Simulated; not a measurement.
**MgO (Fm-3m): In_Mg, q = 0**

Aim: the structure, spin and electronic states of In_Mg in MgO (Fm-3m) with charge 0. The model is a cell of 64 host atoms with 1 Mg taken out and 1 In put in.

Method: plane-wave PAW DFT, PBEsol; relaxation and single points of a defect supercell.

**1. The starting structure**

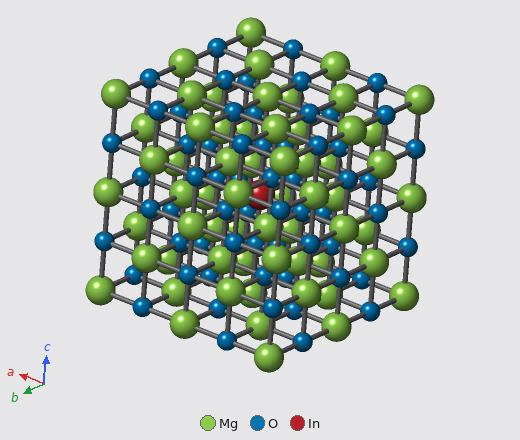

Start, viewed from a free direction; magnesium green, oxygen blue, indium red. Some periodic images of atoms are drawn too.

The cell holds 64 atoms: 31 Mg, 32 O and 1 In. Its edges and angles: a = 8.428 Å, b = 8.428 Å, c = 8.428 Å, α = 90.0°, β = 90.0°, γ = 90.0°. It derives from MgO (space group Fm-3m). Nearest the centre at fractional (0.500, 0.500, 0.500): In57 at 0.00 Å, O31 at 2.11 Å, O61 at 2.11 Å, O53 at 2.11 Å, O63 at 2.11 Å, O62 at 2.11 Å, O46 at 2.11 Å, Mg12 at 2.98 Å.

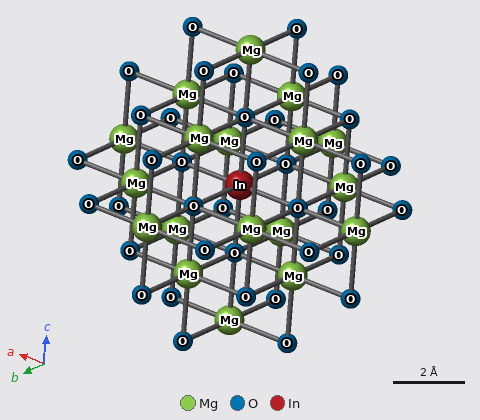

The atoms within 5 Å of the centre.

Known beforehand: the electronic dielectric constant, 3.25, and the static one, 10.36, computed on the host (DFPT, PBEsol).

The cell's shortest repeat is 8.4 Å.

The run is spin-polarised, with the moment locked to 1 μB.

**2. Relaxing the atoms, PBEsol**

Each atom starts 0.05 Å or so off its site in a random direction: a symmetric start keeps its symmetry, and would miss off-centre moves and Jahn–Teller distortions. Forces are taken at the zone centre alone. The electron count is odd, so at least one spin is unpaired; this run locks the moment at 1 μB.

File q0_M1.relax_smeared/input.yaml:

```yaml
crystal:
  lattice:
    - [8.42797294, 0.0, 0.0]
    - [0.0, 8.42797294, 0.0]
    - [0.0, 0.0, 8.42797294]
  atoms:
    - { symbol: Mg, position: [0.0, 0.0, 0.0] }
    - { symbol: Mg, position: [0.0, 0.25, 0.25] }
    - { symbol: Mg, position: [0.25, 0.0, 0.25] }
    - { symbol: Mg, position: [0.25, 0.25, 0.0] }
    - { symbol: O, position: [0.0, 0.0, 0.25] }
    - { symbol: O, position: [0.0, 0.25, 0.0] }
    - { symbol: O, position: [0.25, 0.0, 0.0] }
    - { symbol: O, position: [0.25, 0.25, 0.25] }
    - { symbol: Mg, position: [0.0, 0.0, 0.5] }
    - { symbol: Mg, position: [0.0, 0.25, 0.75] }
    - { symbol: Mg, position: [0.25, 0.0, 0.75] }
    - { symbol: Mg, position: [0.25, 0.25, 0.5] }
    - { symbol: O, position: [0.0, 0.0, 0.75] }
    - { symbol: O, position: [0.0, 0.25, 0.5] }
    - { symbol: O, position: [0.25, 0.0, 0.5] }
    - { symbol: O, position: [0.25, 0.25, 0.75] }
    - { symbol: Mg, position: [0.0, 0.5, 0.0] }
    - { symbol: Mg, position: [0.0, 0.75, 0.25] }
    - { symbol: Mg, position: [0.25, 0.5, 0.25] }
    - { symbol: Mg, position: [0.25, 0.75, 0.0] }
    - { symbol: O, position: [0.0, 0.5, 0.25] }
    - { symbol: O, position: [0.0, 0.75, 0.0] }
    - { symbol: O, position: [0.25, 0.5, 0.0] }
    - { symbol: O, position: [0.25, 0.75, 0.25] }
    - { symbol: Mg, position: [0.0, 0.5, 0.5] }
    - { symbol: Mg, position: [0.0, 0.75, 0.75] }
    - { symbol: Mg, position: [0.25, 0.5, 0.75] }
    - { symbol: Mg, position: [0.25, 0.75, 0.5] }
    - { symbol: O, position: [0.0, 0.5, 0.75] }
    - { symbol: O, position: [0.0, 0.75, 0.5] }
    - { symbol: O, position: [0.25, 0.5, 0.5] }
    - { symbol: O, position: [0.25, 0.75, 0.75] }
    - { symbol: Mg, position: [0.5, 0.0, 0.0] }
    - { symbol: Mg, position: [0.5, 0.25, 0.25] }
    - { symbol: Mg, position: [0.75, 0.0, 0.25] }
    - { symbol: Mg, position: [0.75, 0.25, 0.0] }
    - { symbol: O, position: [0.5, 0.0, 0.25] }
    - { symbol: O, position: [0.5, 0.25, 0.0] }
    - { symbol: O, position: [0.75, 0.0, 0.0] }
    - { symbol: O, position: [0.75, 0.25, 0.25] }
    - { symbol: Mg, position: [0.5, 0.0, 0.5] }
    - { symbol: Mg, position: [0.5, 0.25, 0.75] }
    - { symbol: Mg, position: [0.75, 0.0, 0.75] }
    - { symbol: Mg, position: [0.75, 0.25, 0.5] }
    - { symbol: O, position: [0.5, 0.0, 0.75] }
    - { symbol: O, position: [0.5, 0.25, 0.5] }
    - { symbol: O, position: [0.75, 0.0, 0.5] }
    - { symbol: O, position: [0.75, 0.25, 0.75] }
    - { symbol: Mg, position: [0.5, 0.5, 0.0] }
    - { symbol: Mg, position: [0.5, 0.75, 0.25] }
    - { symbol: Mg, position: [0.75, 0.5, 0.25] }
    - { symbol: Mg, position: [0.75, 0.75, 0.0] }
    - { symbol: O, position: [0.5, 0.5, 0.25] }
    - { symbol: O, position: [0.5, 0.75, 0.0] }
    - { symbol: O, position: [0.75, 0.5, 0.0] }
    - { symbol: O, position: [0.75, 0.75, 0.25] }
    - { symbol: In, position: [0.5, 0.5, 0.5] }
    - { symbol: Mg, position: [0.5, 0.75, 0.75] }
    - { symbol: Mg, position: [0.75, 0.5, 0.75] }
    - { symbol: Mg, position: [0.75, 0.75, 0.5] }
    - { symbol: O, position: [0.5, 0.5, 0.75] }
    - { symbol: O, position: [0.5, 0.75, 0.5] }
    - { symbol: O, position: [0.75, 0.5, 0.5] }
    - { symbol: O, position: [0.75, 0.75, 0.75] }
  host:
    repeats: [2, 2, 2]
    atoms:
      - { symbol: Mg, position: [0.0, 0.0, 0.0] }
      - { symbol: Mg, position: [0.0, 0.5, 0.5] }
      # ... 6 more atoms of the perfect host
basis:
  ecutwfc: 420
  xc_grid: 2
hamiltonian:
  xc: pbesol
kpoints:
  mp_grid: { grid: [1, 1, 1] }
magnetization:
  spin_polarized: true
  initial_magnetization: 1
  spin_locking: { lock_magnetization: hard }
scf:
  occupations: { method: fermi_dirac, width: 0.01 }
  max_iter: 100
output:
  forces: true
  charged_corrections:
    epsilon: 3.25
    static_epsilon: 10.36
    defect_position: [0.5, 0.5, 0.5]
relax:
  f_tol: 0.01
  max_steps: 80
  random_displacement: { amplitude: 0.05, seed: 1089 }
checkpoint:
  write: "../q0_M1.relax_smeared.run"
  compress: false
  write_wavefunctions: true
  write_every: 100000
```

Command:

```sh
$ dft run input.yaml --threads 4 --pin off --max-ram 9420MiB --backend cpu --events-out ev --progress --plain --runs-dir out
```

Numbers of over 12 decimals in the logs are rounded to 6 here.

Output:

```text
[... repeated set-up lines and file paths are left out, and long positions are rounded to six places ...]
Engine: dft, aarch64-unknown-linux-gnu
Pseudopotentials: kind: paw
Pseudopotential: Mg, paw, valence charge 10, recommended cutoff 420 eV (normal), Mg.paw
Pseudopotential: O, paw, valence charge 6, recommended cutoff 420 eV (normal), O.paw
Pseudopotential: In, paw, valence charge 13, recommended cutoff 420 eV (normal), In.paw
Functional definition: PBEsol
  exchange = pbesol_x
  correlation = pbesol_c
Crystal: 64 atoms, lattice volume = 598.645 Å³
Basis set: ecut = 420 eV, 11753 PW (Γ), exchange–correlation on 120×120×120 points (8 copies of the dense FFT grid, shifted against one another)
Bands: 322, of which v1, the nominal top of the filled ones, is band 258 counted from 1 (257 counted from 0)
Symmetry: 1 space group operations
k-points: 1
Non-local potential: Mg, projectors of the file, l = 0: 3, l = 1: 2, l = 2: 1
Non-local potential: O, projectors of the file, l = 0: 2, l = 1: 2, l = 2: 1
Non-local potential: In, projectors of the file, l = 0: 2, l = 1: 2, l = 2: 2, l = 3: 2
PAW form: soft (Blöchl's): semilocal exchange-correlation on the pseudo side does not see the compensation charge
PAW frozen core: Mg, regenerated for the run's functional, and the local potential with it (the file was generated under x = pbe(κ = 0.804, μ = 0.219515), c = pbe(β = 0.066725))
PAW frozen core: O, regenerated for the run's functional, and the local potential with it (the file was generated under x = pbe(κ = 0.804, μ = 0.219515), c = pbe(β = 0.066725))
PAW frozen core: In, regenerated for the run's functional, and the local potential with it (the file was generated under x = pbe(κ = 0.804, μ = 0.219515), c = pbe(β = 0.066725))
PAW one-centre angular grid: Mg, 110 points (default); XC on 64 Gauss nodes
PAW one-centre angular grid: O, 110 points (default); XC on 64 Gauss nodes
PAW one-centre angular grid: In, 590 points (default); XC on 64 Gauss nodes
Initial density: superposition of atomic densities (chi_scale 0.1, normalization cell, long waves kept (reshape's long-wave potential 0.05 eV rms))
Starting moments: Σ|m| = 1 μB on 64 of 64 sites
Initial wavefunctions: pseudopotential atomic-orbital guess
Functional: x = pbesol(κ = 0.804, μ = 0.123457), c = pbesol(β = 0.046)
SCF iter   1: F=—  HF=-82836.472972 eV  |F-HF|=—  |Δ(HF+E_count)|=         —  Δρ=3.75e-2 (↑3.42e-2 ↓3.75e-2)  dr2=1.65e1  dr2_m=1.78e-2  M=1.000 μB ∫|m|=1.005 μB  β_m=0.30  ethr=3.10e-3  ⟨swp⟩=6.0  Hψ=2758  notcnv=0  defer=3
preconditioner: auto → Resta (q_TF=auto, 2.661 Å⁻¹)  ε∞=3.5  [insulator: Δε(μ)=2.811 eV  Ē_g=15.808 eV  σ=0.010 eV  W_gap=1.00  n_scr=178 (ndim 8)  ℏωp=24.8 eV  f_vac=0.000  D(μ)=0.00/eV (n_scr^D=0)  ε∞_Penn≈3.5]
spin=Collinear: Resta preconditioning applied to the charge; magnetization (m = ρ↑ − ρ↓) channel mixes plain (no charge-response kernel on spin).
SCF iter   2: F=—  HF=-82834.517982 eV  |F-HF|=—  |Δ(HF+E_count)|=    1.95e0  Δρ=2.59e-2 (↑2.36e-2 ↓2.59e-2)  dr2=8.38e0  dr2_m=9.88e-3  M=1.000 μB ∫|m|=1.011 μB  β_m=0.62  ethr=3.10e-3  ⟨swp⟩=2.0  Hψ=753  notcnv=0  defer=116
SCF iter   3: F=—  HF=-82833.926063 eV  |F-HF|=—  |Δ(HF+E_count)|=   5.92e-1  Δρ=4.49e-3 (↑4.36e-3 ↓4.49e-3)  dr2=2.93e-1  dr2_m=7.17e-4  M=1.000 μB ∫|m|=1.040 μB  β_m=0.68  ethr=1.63e-3  ⟨swp⟩=3.0  Hψ=1000  notcnv=0  defer=118
SCF iter   4: F=—  HF=-82833.974998 eV  |F-HF|=—  |Δ(HF+E_count)|=   4.89e-2  Δρ=1.54e-3 (↑1.54e-3 ↓1.49e-3)  dr2=4.44e-2  dr2_m=1.63e-4  M=1.000 μB ∫|m|=1.052 μB  β_m=0.68  ethr=5.68e-5  ⟨swp⟩=2.5  Hψ=878  notcnv=0  defer=119
SCF iter   5: F=—  HF=-82833.974116 eV  |F-HF|=—  |Δ(HF+E_count)|=   8.83e-4  Δρ=4.28e-4 (↑4.01e-4 ↓4.28e-4)  dr2=2.46e-3  dr2_m=1.27e-5  M=1.000 μB ∫|m|=1.053 μB  β_m=0.78  ethr=8.62e-6  ⟨swp⟩=3.0  Hψ=810  notcnv=0  defer=119
SCF iter   6: F=—  HF=-82833.975402 eV  |F-HF|=—  |Δ(HF+E_count)|=   1.29e-3  Δρ=1.96e-4 (↑1.96e-4 ↓1.91e-4)  dr2=5.95e-4  dr2_m=5.82e-7  M=1.000 μB ∫|m|=1.053 μB  β_m=0.69  ethr=4.77e-7  ⟨swp⟩=2.0  Hψ=861  notcnv=0  defer=119
SCF iter   7: F=—  HF=-82833.975337 eV  |F-HF|=—  |Δ(HF+E_count)|=   6.52e-5  Δρ=3.58e-5 (↑3.56e-5 ↓3.58e-5)  dr2=1.77e-5  dr2_m=4.62e-7  M=1.000 μB ∫|m|=1.053 μB  β_m=0.82  ethr=1.16e-7  ⟨swp⟩=2.0  Hψ=792  notcnv=0  defer=119
SCF iter   8: F=—  HF=-82833.975350 eV  |F-HF|=—  |Δ(HF+E_count)|=   1.31e-5  Δρ=1.11e-5 (↑1.11e-5 ↓1.07e-5)  dr2=1.83e-6  dr2_m=2.63e-8  M=1.000 μB ∫|m|=1.053 μB  β_m=0.85  ethr=4.85e-10  ⟨swp⟩=4.0  Hψ=1837  notcnv=0
SCF iter   9: F=-82833.975350 eV  HF=-82833.975351 eV  |F-HF|=7.38e-7  |Δ(HF+E_count)|=   7.02e-7  Δρ=7.05e-6 (↑7.05e-6 ↓6.78e-6)  dr2=8.71e-7  dr2_m=1.41e-9  M=1.000 μB ∫|m|=1.053 μB  ethr=3.54e-10  ⟨swp⟩=3.0  Hψ=1434  notcnv=0
SCF 1 converged in 9 iterations: F = -82833.975350 eV  dr2 = 8.71e-7
  greatest PAW one-centre occupation: 1.000 electrons in one spin orbital (limit 2), on the Mg atom at site 41 (counted from 0), in its partial waves of l = 0
relax step   1: F+E_penalty+E_count = -82833.97534988 eV  Δ(F+E_penalty+E_count) = +0.000e0 eV  max|allowed force component| = 2.163e0 eV/Å  Δτ_max = 0.0000 Å  (9 SCF iters, dr2 threshold 2.50e-6 eV, accepted)
[... the SCF cycles and remarks between the steps are left out from here to the last step ...]
relax step   2: F+E_penalty+E_count = -82834.91496329 eV  Δ(F+E_penalty+E_count) = -9.396e-1 eV  max|allowed force component| = 9.497e-1 eV/Å  Δτ_max = 0.0605 Å  (5 SCF iters, dr2 threshold 1.00e-4 eV, accepted)
relax step   3: F+E_penalty+E_count = -82835.34907964 eV  Δ(F+E_penalty+E_count) = -4.341e-1 eV  max|allowed force component| = 1.014e-1 eV/Å  Δτ_max = 0.0681 Å  (5 SCF iters, dr2 threshold 5.64e-5 eV, accepted)
relax step   4: F+E_penalty+E_count = -82835.35181046 eV  Δ(F+E_penalty+E_count) = -2.731e-3 eV  max|allowed force component| = 9.216e-3 eV/Å  Δτ_max = 0.0083 Å  (6 SCF iters, dr2 threshold 6.43e-7 eV, accepted)
iter 1 solved again at ethr=6.38e-12 eV; its pass at ethr=3.10e-3 eV (dr2=3.29e-8 eV) is discarded
SCF iter   1: F=—  HF=-82835.351810 eV  |F-HF|=—  |Δ(HF+E_count)|=         —  Δρ=1.42e-6 (↑1.42e-6 ↓1.38e-6)  dr2=3.28e-8  dr2_m=5.25e-10  M=1.000 μB ∫|m|=1.059 μB  β_m=0.30  ethr=6.38e-12  ⟨swp⟩=1.0  Hψ=1792  notcnv=0  defer=120
SCF iter   2: F=-82835.351810 eV  HF=-82835.351810 eV  |F-HF|=1.51e-9  |Δ(HF+E_count)|=   5.05e-9  Δρ=6.96e-7 (↑6.96e-7 ↓6.39e-7)  dr2=7.22e-9  dr2_m=3.00e-10  M=1.000 μB ∫|m|=1.059 μB  ethr=6.37e-12  ⟨swp⟩=3.0  Hψ=1266  notcnv=0
SCF 5 converged in 2 iterations: F = -82835.351810 eV  dr2 = 7.22e-9
relax step   5: F+E_penalty+E_count = -82835.35181048 eV  Δ(F+E_penalty+E_count) = -1.529e-8 eV  max|allowed force component| = 9.212e-3 eV/Å  Δτ_max = 0.0000 Å  (2 SCF iters, accepted)
NSCF: frozen V_eff on 1 k-points
the band table was solved once a step of the walk had ended and its energy, with any forces and stress, was formed, with the checks that follow a solve (2248 applications of the Hamiltonian). They found nothing against the state; [...]
SCF converged after 2 iterations
Magnetization: 1.0000 μB (258.0000 up, 257.0000 down)
Absolute magnetization: 1.0423 μB (∫|ρ↑−ρ↓|, with the PAW one-centre terms)
Spin contamination: 0.0002 ħ² per cell (⟨S²⟩ above its minimum at these occupations)
Per-site moments (μB) at R_I (Å): [(0.00261827, 0.867980), (0.00258573, 0.867110), (0.00258623, 0.867133), [... 61 left out ...]
Free energy (F): -82835.351810 eV
Harris-Foulkes:  -82835.351810 eV  (|F-HF|=1.51e-9)
Internal energy: -82835.351810 eV  (E = F + TS)
E sigma→0 (E₀):  -82835.351810 eV
Fermi energy:    12.366771 (↑ 13.261931, ↓ 10.348909) eV
--- Per-component energies (eV) ---
  E_band       = -8933.543738
  E_kinetic    = 8340.211467
  E_local      = -50565.072160  (includes V_loc(G=0)·N_el)
  E_nonlocal   = 4878.564476
  E_hartree    = 17503.278884
  E_xc         = -3512.986658
  E_vxc        = -4351.423879  (∫ρ·V_xc dr)
  E_paw        = -17665.738808  (= ΣΔE_a)
  E_vpaw       = -2242.460242  (= ΣTr[D̂ρ^β])
  E_aug_tail   = 0.080281  (compensation charges beyond the density's cutoff)
  E_ewald      = -41816.879137
  E_core_change = 3.189846  (= ΣΔE_core)
  E_smearing   = -0.000000  (= −TS)
  E_closure    = -0.000000  (closes the sum)
  Σ components = -82835.351810   (vs F -82835.351810, Δ=0.00e0)
--- Forces (eV/Å), atoms counted from 1 ---
  atom   1  Mg     0.00032035     0.00043921    -0.00016664
  atom   2  Mg     0.00062708     0.00124737     0.00122326
  [... 9 atoms left out ...]
  atom  12  Mg     0.00737106     0.00612993    -0.00053099
  [... 18 atoms left out ...]
  atom  31  O     -0.00801518    -0.00013522     0.00022340
  [... 2 atoms left out ...]
  atom  34  Mg    -0.00030110     0.00645017     0.00668252
  [... 7 atoms left out ...]
  atom  42  Mg     0.00047202     0.00631212    -0.00774834
  [... 3 atoms left out ...]
  atom  46  O      0.00009516    -0.00902376     0.00027633
  [... 6 atoms left out ...]
  atom  53  O     -0.00004875     0.00002549    -0.00809573
  [... 3 atoms left out ...]
  atom  57  In     0.00124158    -0.00089221     0.00014748
  [... 3 atoms left out ...]
  atom  61  O     -0.00067169     0.00004458     0.00828633
  atom  62  O     -0.00047320     0.00921200     0.00054543
  atom  63  O      0.00764882     0.00017537     0.00022400
  [... 1 atom left out ...]
  max |Σ_I F_I| component: 2.60e-5 eV/Å
--- Band table (eV) ---
  k-point 0 ↑: bands = ["-63.6157", "-63.6143", "-63.6143", "-63.6143", [... 314 left out ...] "20.2201", "20.2202", "20.4118", "20.4119"]
  k-point 0 ↓: bands = ["-63.6131", "-63.6118", "-63.6117", "-63.6117", [... 314 left out ...] "20.2529", "20.2530", "20.4489", "20.4490"]
--- Relaxed structure (5 steps of the walk, 5 accepted, 0 SCFs on fresh bases) ---
  F+E_penalty+E_count = -82835.35181048 eV   max|allowed force component| = 9.212e-3 eV/Å
  atoms:
    - { symbol: Mg, position: [-0.000370, -0.000176, -0.000209] }
    - { symbol: Mg, position: [-0.000369, 0.249251, 0.249207] }
    [... 9 atoms left out ...]
    - { symbol: Mg, position: [0.245685, 0.245889, 0.499791] }
    [... 18 atoms left out ...]
    - { symbol: O, position: [0.239841, 0.499834, 0.499785] }
    [... 2 atoms left out ...]
    - { symbol: Mg, position: [0.499640, 0.245889, 0.245846] }
    [... 7 atoms left out ...]
    - { symbol: Mg, position: [0.499635, 0.245892, 0.753745] }
    [... 3 atoms left out ...]
    - { symbol: O, position: [0.499637, 0.240053, 0.499786] }
    [... 6 atoms left out ...]
    - { symbol: O, position: [0.499638, 0.499830, 0.240000] }
    [... 3 atoms left out ...]
    - { symbol: In, position: [0.499628, 0.499838, 0.499791] }
    [... 3 atoms left out ...]
    - { symbol: O, position: [0.499649, 0.499830, 0.759581] }
    - { symbol: O, position: [0.499646, 0.759614, 0.499783] }
    - { symbol: O, position: [0.759429, 0.499827, 0.499783] }
    [... 1 atom left out ...]
```

The job ended after 33 s (4 threads of Arm Neoverse V2, shared host; peak memory 1.4 GiB; 2.2 min of CPU time).

The steps of the relaxation:

```
step  energy less that of the first step (eV)  largest force component (eV/Å)
   1                                   0.0000                          2.1626
   2                                  -0.9396                          0.9497
   3                                  -1.3737                          0.1014
   4                                  -1.3765                          0.0092
   5                                  -1.3765                          0.0092
```

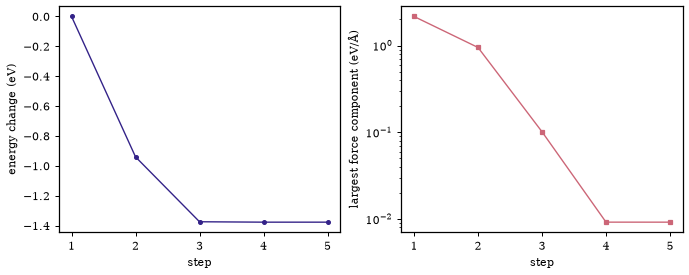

Energy and largest force along the relaxation.

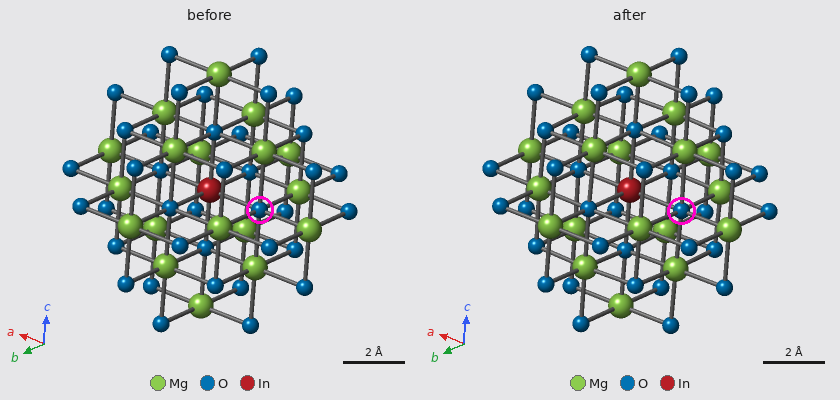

Before and after: the atoms that start within 5 Å of the centre. O31, which moves most, is ringed if it is among them.

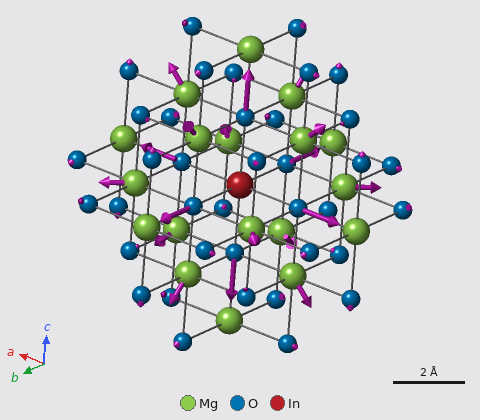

Displacements in the relaxation from the typed sites near the centre, exaggerated, the mean shift taken out; the longest in the cell stands for 0.08 Å.

The atoms that moved most (Å, from the sites as typed, ahead of the random displacement, the mean shift of all atoms taken out):

| atom | dx | dy | dz | length |
| --- | --- | --- | --- | --- |
| O31 | -0.083 | 0.000 | 0.000 | 0.083 |
| O61 | 0.000 | 0.000 | 0.083 | 0.083 |
| O63 | 0.083 | 0.000 | 0.000 | 0.083 |
| O53 | 0.000 | 0.000 | -0.082 | 0.082 |
| O62 | 0.000 | 0.082 | 0.000 | 0.082 |
| O46 | 0.000 | -0.082 | 0.000 | 0.082 |
| Mg58 | 0.000 | 0.033 | 0.033 | 0.047 |
| Mg42 | 0.000 | -0.033 | 0.033 | 0.047 |

The largest force component ends at 0.0092 eV/Å, within the tolerance of 0.01 eV/Å. The energy fell by 1.38 eV, counted from the randomly displaced start.

Neighbours of In57 at the end:

| atom | distance (Å) |
| --- | --- |
| O62 | 2.189 |
| O46 | 2.189 |
| O31 | 2.189 |
| O61 | 2.190 |
| O53 | 2.190 |
| O63 | 2.190 |
| Mg19 | 3.027 |
| Mg27 | 3.027 |
| Mg28 | 3.027 |
| Mg50 | 3.027 |
| Mg60 | 3.027 |
| Mg12 | 3.027 |
| Mg58 | 3.027 |
| Mg34 | 3.027 |
| Mg59 | 3.027 |
| Mg51 | 3.027 |

(Part 1 of 2 ends here.)

[Logs are printed without paths, hosts, clocks, repeated set-up lines and the standing remarks that a program may print on its own settings, such as how far it seeks lower states.]

[Hosts, paths, dates, database ids (printed as entryN), source tags and the programs' standing remarks are cut or masked in the printed files.]

[A defect's name tells the site on which it was built; relaxed atoms can leave that site.]

[For some hosts the program warned that the k-mesh of the response run may be too coarse for force constants and the static dielectric constant; such warnings are not shown here.]
